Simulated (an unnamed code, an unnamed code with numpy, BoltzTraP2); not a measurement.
## NaGdS2: Seebeck coefficient, 300 K against p-type doping, fitted and tested on a withheld row

System: NaGdS2, 1 Na, 1 Gd and 2 S in the cell, space group R-3m. Cell as run: a = 7.020, b = 7.020, c = 7.020 Å, angles 33.2, 33.2, 33.2°, 4 atoms. From the study “Band extrema and thermoelectric coefficients of NaGdS2”.

Method: DFT PBEsol+U, scalar-relativistic, plane waves, PAW (unnamed code). Settings shared by all rows: cutoff 420 eV, Gaussian occupations. Semilocal functionals usually give gaps that are too small, and light masses that are too light along with them. Spin–orbit coupling is left out, which can shift and split bands of the heavier elements. With a net moment the two band edges can belong to opposite spins, so this gap need not be an optical one.

Boltzmann transport in rigid bands with a constant relaxation time, without phonon drag. Mean of the diagonal.

Computed values, one withheld:

```
p-type doping (cm⁻³)  Seebeck coefficient, 300 K (μV/K)
            1.000e17                                  ?
            1.000e18                              560.8
            3.000e18                              466.8
            1.000e19                              365.6
            3.000e19                              277.4
            1.000e20                              189.7
            3.000e20                              120.3
            1.000e21                               62.7
```

**Question.** Fit the rows given and predict the Seebeck coefficient, 300 K at p-type doping = 1.000e17 cm⁻³.

**Law.** For a non-degenerate semiconductor the Seebeck coefficient moves by (k/e) ln 10 = 198 μV/K for each decade of carriers, a straight line in log10 n. Only rows with |S| over 200 μV/K (a picked bound, near the onset of degeneracy) and past any maximum of |S| are used. In symbols, S = c0 + c1 log10 n, with Seebeck coefficient, 300 K in μV/K.

**Fit.** Least squares on 4 rows: the means are 18.7385 for log10 n and 417.65 for the value; the sums about the means are Sxx = 1.22753 and Sxy = -235.755. So c1 = Sxy/Sxx = -192.056 and c0 = 417.65 − c1 × 18.7385 = 4016.5.

```
p-type doping (cm⁻³)  log10 n  computed     fit  computed − fit
            1.000e18       18     560.8  559.49            1.31
            3.000e18   18.477     466.8  467.88           -1.08
            1.000e19       19     365.6  367.44           -1.84
            3.000e19   19.477     277.4  275.83            1.57
```

The slope is -192 μV/K a decade, 97 % of the non-degenerate 198.

**Prediction.** At p-type doping = 1.000e17 cm⁻³, log10 n = 17, so the law predicts 751.55 μV/K. The computed value is 758.8 μV/K, 7.25 above the prediction (1.0 % of it). The row lies beyond the fitted rows, so this is an extrapolation. The miss is 4.9 times the rms residual of the fit, 1.48.

So the prediction fails: the law follows the fitted rows but not this one.

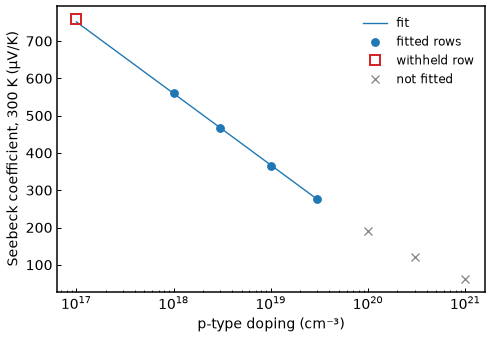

The rows, the fitted law and the withheld row.

Wall times in the study that this comes from, which may hold more runs than are used here (unnamed code, PBEsol+U, spin-polarised, NaGdS2, 4 atoms, cutoff 420 eV), all on 2 threads of AMD EPYC 9R45 (Zen 5), shared host:

| run | k-mesh | dense mesh | wall time |
| --- | --- | --- | --- |
| SCF | 6×6×6 | – | 3.1 s |
| relaxation of atoms | 9×9×9 | – | 22 s |
| SCF, dense-mesh levels and bands, from a saved state | 9×9×9 | 18×18×18 | 22 s |
| SCF and states at listed k-points, from a saved state | 9×9×9 | – | 7.2 s |

[Launcher and loader lines and one remark on files are left out of these logs.]

[Logs are printed without paths, hosts, clocks, repeated set-up lines and the standing remarks that a program may print on its own settings, such as how far it seeks lower states.]

[Hosts, paths, dates, database ids (printed as entryN), source tags and the programs' standing remarks are cut or masked in the printed files.]
